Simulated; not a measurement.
# A Sn(100) slab cut from the Fd-3m phase: a line through a two-coordinate scan, part 4 of 4

Aim: follow the energy of a Sn(100) slab cut from the Fd-3m phase (18 atoms in the cell) along one coordinate, height of Sn13 above its place in the flat dimer, with the other held at height of Sn14 above its place in the flat dimer = 0.746 Å.

DFT PBEsol, scalar-relativistic, plane waves, PAW. Earlier steps stand in the parts before.

## Step 7: The run at (0.746 Å, 0.746 Å)

Input file input.yaml:

```yaml
crystal:
  lattice:
    - [4.6255803528, 0.0, 0.0]
    - [0.0, 9.2511607056, 0.0]
    - [0.0, 0.0, 23.678474177]
  atoms:
    - { symbol: Sn, position: [0.0, 0.25, 0.2118437377] }
    - { symbol: Sn, position: [0.0, 0.75, 0.2118437377] }
    - { symbol: Sn, position: [0.0, 0.5, 0.2809102496] }
    - { symbol: Sn, position: [0.0, 0.0, 0.2809102496] }
    - { symbol: Sn, position: [0.5, 0.5, 0.3499767614] }
    - { symbol: Sn, position: [0.5, 0.0, 0.3499767614] }
    - { symbol: Sn, position: [0.5, 0.7536323585, 0.4262027789] }
    - { symbol: Sn, position: [0.5, 0.2479585414, 0.4203481213] }
    - { symbol: Sn, position: [0.0, 0.753637179, 0.5039019583] }
    - { symbol: Sn, position: [0.0, 0.2474465203, 0.4903443468] }
    - { symbol: Sn, position: [0.0, 0.020363755, 0.5764544948] }
    - { symbol: Sn, position: [0.0, 0.4828960237, 0.5674547075] }
    - { symbol: Sn, position: [0.5, 0.1524637445, 0.6464416773] }
    - { symbol: Sn, position: [0.5, 0.4664790936, 0.6464416773] }
    - { symbol: H, position: [-0.3045898427, 0.25, 0.1694126054] }
    - { symbol: H, position: [0.3045898427, 0.25, 0.1694126054] }
    - { symbol: H, position: [0.3027625626, 0.75, 0.1688415084] }
    - { symbol: H, position: [-0.3027625626, 0.75, 0.1688415084] }
basis:
  ecutwfc: 420
kpoints:
  mp_grid: { grid: [6, 3, 1] }
hamiltonian:
  xc: pbesol
scf:
  occupations: { method: gaussian, width: 0.05 }
output:
  forces: true
  eigenvalues: true
relax:
  adjacent_minimum: "off"
  f_tol: 0.03
  max_steps: 30
  constraints:
    - { sites: [0, 1, 2, 3, 4, 5, 14, 15, 16, 17] }
    - { sites: [12, 13], fix: z }
efield:
  axis: 3
  dipole_correction: true
  ramp_width: 0.04
```

The run is started by

```console
$ dft run input.yaml --threads 4 --pin off --max-ram 12288MiB --backend cpu --events-out ev --progress --plain --runs-dir out
```

Output:

```text
Warning: RAYON_NUM_THREADS=4 ignored (pool sized by the plan → 4); use --threads N
Engine: dft, aarch64-unknown-linux-gnu
Pseudopotentials: kind: paw
Pseudopotential: Sn, paw, valence charge 14, recommended cutoff 420 eV (normal), Sn.paw
Pseudopotential: H, paw, valence charge 1, recommended cutoff 420 eV (normal), H.paw
Functional definition: PBEsol
  exchange = pbesol_x
  correlation = pbesol_c
Crystal: 18 atoms, lattice volume = 1013.249 Å³
Basis set: ecut = 420 eV, 19795 PW (Γ), exchange–correlation on 64×128×320 points (8 copies of the dense FFT grid, shifted against one another)
Bands: 120, of which v1, the nominal top of the filled ones, is band 100 counted from 1 (99 counted from 0)
Symmetry: 2 space group operations
Space group: Pm (ITA 6), of the structure as read, at distance tolerance 1.0e-4 Å
k-points: 8 of 18 (time reversal used)
Non-local potential: Sn, projectors of the file, l = 0: 2, l = 1: 2, l = 2: 2, l = 3: 2
Non-local potential: H, projectors of the file, l = 0: 2, l = 1: 1
PAW form: soft (Blöchl's): semilocal exchange-correlation on the pseudo side does not see the compensation charge
PAW frozen core: Sn, regenerated for the run's functional, and the local potential with it (the file was generated under x = pbe(κ = 0.804, μ = 0.2195149727645171), c = pbe(β = 0.06672455060314922))
PAW one-centre angular grid: Sn, 590 points (default); XC on 64 Gauss nodes
PAW one-centre angular grid: H, 110 points (default); XC on 64 Gauss nodes
Initial density: superposition of atomic densities (neutral atoms: chi_scale 0, normalization atom), corrected by the library's trained network
Initial wavefunctions: pseudopotential atomic-orbital guess
Functional: x = pbesol(κ = 0.804, μ = 0.12345679012345678), c = pbesol(β = 0.046)
SCF iter   1: F=—  HF=-83354.843215 eV  |F-HF|=—  |Δ(HF+E_count)|=         —  Δρ=3.64e-3  dr2=1.11e0  ethr=1.77e-3  p=0.005 e·Å  D=8.10e-4 V/Å  ΔV_dip=-0.02 eV  dr2_dipole=4.95e-1  V_vac-E_F(+/−)=4.58/4.59 eV  ⟨swp⟩=6.9  Hψ=3774  notcnv=0  defer=30
efield: sawtooth ramp at fractional position 0.8876 (placed from the atoms, in the widest stretch of the axis that holds none; the zero of the levels goes with the place), width 0.0400; the density the first Hamiltonian is built on has a dipole p = 0.005 e·Å; the dipole correction subtracts the counter field D = 8.10e-4 V/Å, which shifts the + side's vacuum level by -0.02 eV against the − side's; the planar-averaged density in the ramp window peaks in size at 2.2e-5 e/Å³
preconditioner: auto → LDOS  [insulator: Δε(μ)=0.053 eV  Ē_g=18.617 eV  σ=0.050 eV  W_gap=0.54  n_scr=166 (ndim 8)  ℏωp=16.5 eV  f_vac=0.457  D(μ)=4.53/eV (n_scr^D=16)  ε∞_Penn≈1.8  β→1.0]
SCF iter   2: F=—  HF=-83354.781109 eV  |F-HF|=—  |Δ(HF+E_count)|=   6.21e-2  Δρ=2.13e-3  dr2=1.97e-1  ethr=5.55e-4  p=0.012 e·Å  D=2.19e-3 V/Å  ΔV_dip=-0.05 eV  dr2_dipole=2.92e-2  V_vac-E_F(+/−)=4.52/4.57 eV  ⟨swp⟩=3.1  Hψ=1429  notcnv=0  defer=100
SCF iter   3: F=—  HF=-83354.749754 eV  |F-HF|=—  |Δ(HF+E_count)|=   3.14e-2  Δρ=9.73e-4  dr2=5.81e-2  ethr=9.86e-5  p=0.025 e·Å  D=4.40e-3 V/Å  ΔV_dip=-0.10 eV  dr2_dipole=1.49e-2  V_vac-E_F(+/−)=4.52/4.62 eV  ⟨swp⟩=3.5  Hψ=1769  notcnv=0  defer=100
SCF iter   4: F=—  HF=-83354.745719 eV  |F-HF|=—  |Δ(HF+E_count)|=   4.04e-3  Δρ=4.88e-4  dr2=9.95e-3  ethr=2.91e-5  p=0.028 e·Å  D=4.99e-3 V/Å  ΔV_dip=-0.12 eV  dr2_dipole=9.19e-4  V_vac-E_F(+/−)=4.50/4.62 eV  ⟨swp⟩=2.1  Hψ=1024  notcnv=0  defer=100
SCF iter   5: F=—  HF=-83354.744696 eV  |F-HF|=—  |Δ(HF+E_count)|=   1.02e-3  Δρ=2.24e-4  dr2=2.25e-3  ethr=4.98e-6  p=0.033 e·Å  D=5.87e-3 V/Å  ΔV_dip=-0.14 eV  dr2_dipole=2.27e-4  V_vac-E_F(+/−)=4.48/4.62 eV  ⟨swp⟩=2.0  Hψ=1741  notcnv=0  defer=100
SCF iter   6: F=—  HF=-83354.744487 eV  |F-HF|=—  |Δ(HF+E_count)|=   2.08e-4  Δρ=1.05e-4  dr2=3.89e-4  ethr=1.13e-6  p=0.033 e·Å  D=5.87e-3 V/Å  ΔV_dip=-0.14 eV  dr2_dipole=5.02e-6  V_vac-E_F(+/−)=4.48/4.62 eV  ⟨swp⟩=2.0  Hψ=1653  notcnv=0  defer=100
SCF iter   7: F=—  HF=-83354.744447 eV  |F-HF|=—  |Δ(HF+E_count)|=   4.06e-5  Δρ=4.69e-5  dr2=7.54e-5  ethr=1.95e-7  p=0.034 e·Å  D=6.04e-3 V/Å  ΔV_dip=-0.14 eV  dr2_dipole=1.77e-6  V_vac-E_F(+/−)=4.47/4.62 eV  ⟨swp⟩=2.0  Hψ=1683  notcnv=0  defer=100
SCF iter   8: F=-83354.744432 eV  HF=-83354.744440 eV  |F-HF|=8.32e-6  |Δ(HF+E_count)|=   6.82e-6  Δρ=1.49e-5  dr2=8.44e-6  ethr=1.12e-8  p=0.034 e·Å  D=6.09e-3 V/Å  ΔV_dip=-0.14 eV  dr2_dipole=2.89e-6  V_vac-E_F(+/−)=4.47/4.62 eV  ⟨swp⟩=15.0  Hψ=4795  notcnv=0
SCF 1 converged in 8 iterations: F = -83354.744432 eV  dr2 = 8.44e-6
relax step   1: F+E_penalty+E_count = -83354.74443158 eV  Δ(F+E_penalty+E_count) = +0.000e0 eV  max|allowed force component| = 2.142e-1 eV/Å  Δτ_max = 0.0000 Å  (8 SCF iters, dr2 threshold 2.25e-5 eV, accepted)
[... 12 lines left out ...]
relax step   2: F+E_penalty+E_count = -83354.75906527 eV  Δ(F+E_penalty+E_count) = -1.463e-2 eV  max|allowed force component| = 1.182e-1 eV/Å  Δτ_max = 0.0872 Å  (6 SCF iters, dr2 threshold 2.87e-6 eV, accepted)
[... 10 lines left out ...]
relax step   3: F+E_penalty+E_count = -83354.76135209 eV  Δ(F+E_penalty+E_count) = -2.287e-3 eV  max|allowed force component| = 2.869e-2 eV/Å  Δτ_max = 0.0268 Å  (7 SCF iters, accepted)
SCF converged after 7 iterations
Free energy (F): -83354.761352 eV
Harris-Foulkes:  -83354.761352 eV  (|F-HF|=5.26e-8)
Internal energy: -83354.748506 eV  (E = F + TS)
E sigma→0 (E₀):  -83354.754929 eV
Entropy (-TS):   -0.012846 eV (-0.714 meV/atom)
Fermi energy:    1.140795 eV
Dipole field:    D = 0.005746 V/Å  (p = 0.032174 e·Å, saw-weighted, corrected)
Work function:   Φ+ = 4.4690 eV   Φ− = 4.6051 eV
Levels:          The Fermi level and band energies are counted from a zero that moves with the ramp; work functions are not
--- Per-component energies (eV) ---
  E_band       = -2964.545770
  E_kinetic    = 2662.812918
  E_local      = -95113.089794  (includes V_loc(G=0)·N_el)
  E_nonlocal   = -419.246867
  E_hartree    = 48139.326204
  E_xc         = -5328.722370
  E_vxc        = -1382.885285  (∫ρ·V_xc dr)
  E_paw        = -56926.411216  (= ΣΔE_a)
  E_vpaw       = -4990.433315  (= ΣTr[D̂ρ^β])
  E_aug_tail   = -0.004371  (compensation charges beyond the density's cutoff)
  E_efield     = 0.000092  (sawtooth field / dipole correction)
  E_vefield    = -0.375989  (∫n·V_field dr)
  E_ewald      = 23626.599139
  E_core_change = 3.987757  (= ΣΔE_core)
  E_smearing   = -0.012846  (= −TS)
  E_closure    = 0.000000  (closes the sum)
  Σ components = -83354.761352   (vs F -83354.761352, Δ=0.00e0)
--- Forces (eV/Å), atoms counted from 1 ---
  atom   1  Sn     0.00000000    -0.02726925     0.22540700
  atom   2  Sn     0.00000000     0.02352892     0.15672722
  atom   3  Sn     0.00000000     0.07531661    -0.06865579
  atom   4  Sn     0.00000000    -0.06918310    -0.05828793
  atom   5  Sn     0.00000000     0.17283479     0.51952977
  atom   6  Sn     0.00000000    -0.18936779     0.29976561
  atom   7  Sn     0.00000000    -0.00662846     0.00106166
  atom   8  Sn     0.00000000     0.00847486     0.00380566
  atom   9  Sn     0.00000000    -0.00421388     0.00201831
  atom  10  Sn     0.00000000     0.02291526     0.00562727
  atom  11  Sn     0.00000000    -0.00196621     0.01759693
  atom  12  Sn     0.00000000    -0.00327230    -0.02869255
  atom  13  Sn     0.00000000     0.00281059    -1.12560027
  atom  14  Sn     0.00000000    -0.00775794     0.10414145
  atom  15  H      0.00166276     0.01102439    -0.02326441
  atom  16  H     -0.00166276     0.01102439    -0.02326441
  atom  17  H      0.00048669    -0.00914099    -0.00394690
  atom  18  H     -0.00048669    -0.00914099    -0.00394690
  max |Σ_I F_I| component: 2.17e-5 eV/Å
--- Band table (eV; the first three rows and the last of 8) ---
  k-point 0: bands = ["-20.1856", "-20.1689", "-20.1451", "-20.1444", "-20.1373", "-20.1286", "-20.1263", "-20.1056", "-20.1035", "-20.0964", "-20.0929", "-20.0858", "-20.0761", "-20.0677", "-20.0662", "-20.0502", "-20.0488", "-20.0407", "-20.0310", "-20.0265", "-20.0152", "-20.0131", "-19.9981", "-19.9925", "-19.9904", "-19.9719", "-19.9378", "-19.9364", "-19.9310", "-19.9299", "-19.9204", "-19.9168", "-19.8998", "-19.8843", "-19.8835", "-19.8689", "-19.8665", "-19.8543", "-19.8480", "-19.8435", "-19.8404", "-19.8401", "-19.8309", "-19.8257", "-19.8194", "-19.8088", "-19.8048", "-19.7985", "-19.7795", "-19.7748", "-19.7714", "-19.7605", "-19.7550", "-19.7495", "-19.7458", "-19.7385", "-19.7272", "-19.7093", "-19.6940", "-19.6844", "-19.6824", "-19.6781", "-19.6577", "-19.6223", "-19.6069", "-19.5835", "-19.5725", "-19.5328", "-19.5166", "-19.4856", "-8.6196", "-8.0965", "-7.4538", "-7.3561", "-7.1623", "-6.9995", "-6.5484", "-6.3699", "-5.0659", "-4.3480", "-4.3246", "-3.5493", "-3.3586", "-2.1824", "-1.8412", "-1.2569", "-0.9456", "-0.8069", "-0.6837", "-0.4074", "-0.2727", "0.1356", "0.3159", "0.3214", "0.3673", "0.6774", "0.7166", "0.9511", "1.1068", "1.1558", "1.3148", "1.6202", "2.1951", "2.3430", "2.4821", "2.6044", "2.6479", "2.9568", "3.3319", "3.4207", "3.7494", "3.8811", "3.9735", "4.4528", "4.4999", "4.8824", "4.8941", "4.9696", "5.0693", "5.1085"]
[... 3 lines left out ...]
--- Relaxed structure (3 steps of the walk, 3 accepted, 0 SCFs on fresh bases) ---
  F+E_penalty+E_count = -83354.76135209 eV   max|allowed force component| = 2.869e-2 eV/Å
  atoms:
    - { symbol: Sn, position: [0.0, 0.25, 0.2118437377] }
    - { symbol: Sn, position: [0.0, 0.75, 0.2118437377] }
    - { symbol: Sn, position: [0.0, 0.5, 0.2809102496] }
    - { symbol: Sn, position: [0.0, 0.0, 0.2809102496] }
    - { symbol: Sn, position: [0.5, 0.5, 0.3499767614] }
    - { symbol: Sn, position: [0.5, 0.0, 0.3499767614] }
    - { symbol: Sn, position: [0.5, 0.7537206791733764, 0.42746446845549235] }
    - { symbol: Sn, position: [0.5, 0.2474189570842903, 0.42098357245462126] }
    - { symbol: Sn, position: [0.0, 0.7561450762268244, 0.5062545007199291] }
    - { symbol: Sn, position: [0.0, 0.2435746355650907, 0.49149438354275105] }
    - { symbol: Sn, position: [0.0, 0.02298806113533095, 0.5798737936786384] }
    - { symbol: Sn, position: [0.0, 0.48075667248492676, 0.5682076943725063] }
    - { symbol: Sn, position: [0.5, 0.1497882264823445, 0.6464416773] }
    - { symbol: Sn, position: [0.5, 0.46762783045174067, 0.6464416773] }
    - { symbol: H, position: [-0.3045898427, 0.25, 0.1694126054] }
    - { symbol: H, position: [0.3045898427, 0.25, 0.1694126054] }
    - { symbol: H, position: [0.3027625626, 0.75, 0.1688415084] }
    - { symbol: H, position: [-0.3027625626, 0.75, 0.1688415084] }
```

It took 96 s on 4 threads of Arm Neoverse V2, shared host; peak memory 2.6 GiB.

The steps of the relaxation:

```
step  energy from step 1 (eV/cell)  largest force component (eV/Å)
   1                        0.0000                          0.2142
   2                       -0.0146                          0.1182
   3                       -0.0169                          0.0287
```

Step 1 is the start.

This gives work function 4.47 eV (top face), 4.61 eV (bottom face); dipole along +c 0.032 e·Å per cell.

## Step 8: What came out

What follows sums up all 4 parts.

```
height of Sn13 above its place in the flat dimer (Å)  step  energy (eV)  slope (eV per Å)  band gap on the k-mesh (eV)  dipole moment (e·Å)
                                              −0.771     –        0.048             −0.31                         0.11                0.064
                                              −0.522     –        0.000             −0.05                         0.16                0.067
                                              −0.261     3        0.028              0.28                         0.24                0.067
                                               0.000     4        0.145              0.63                         0.10                0.068
                                               0.249     5        0.328              0.82                         0.00                0.063
                                               0.497     6        0.555              1.01                         0.00                0.056
                                               0.746     7        0.825              1.13                         0.00                0.032
```

Energies count from the lowest point of the line. Rows without a step come from runs not printed here or follow by symmetry. Slopes come from the forces (and the stress, where the cell changes), not from differences of energies.

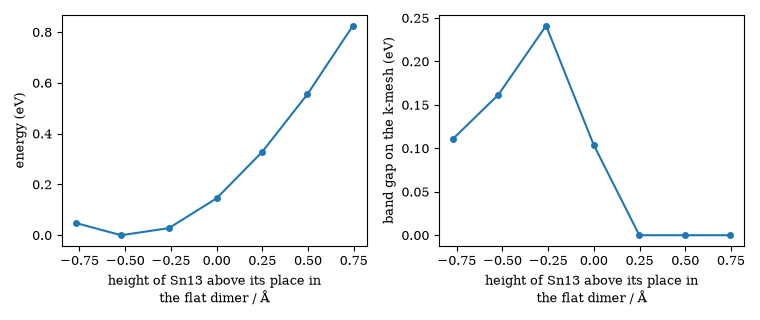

Energy and band gap on the k-mesh along the line.

**Reading.** Along the line the energy is lowest at −0.522 Å. A fit to energies and slopes at the lowest point and its two neighbours puts the minimum at −0.4778 Å, with a curvature of about 1.2 eV per Å². The highest point computed, at 0.746 Å, lies 0.825 eV above the lowest. The gap on the mesh reads zero on part of the line; semilocal functionals close small gaps early. This is one cut through a surface in two coordinates; the map's lowest point lies off it. The gap on the mesh closes on part of the grid.
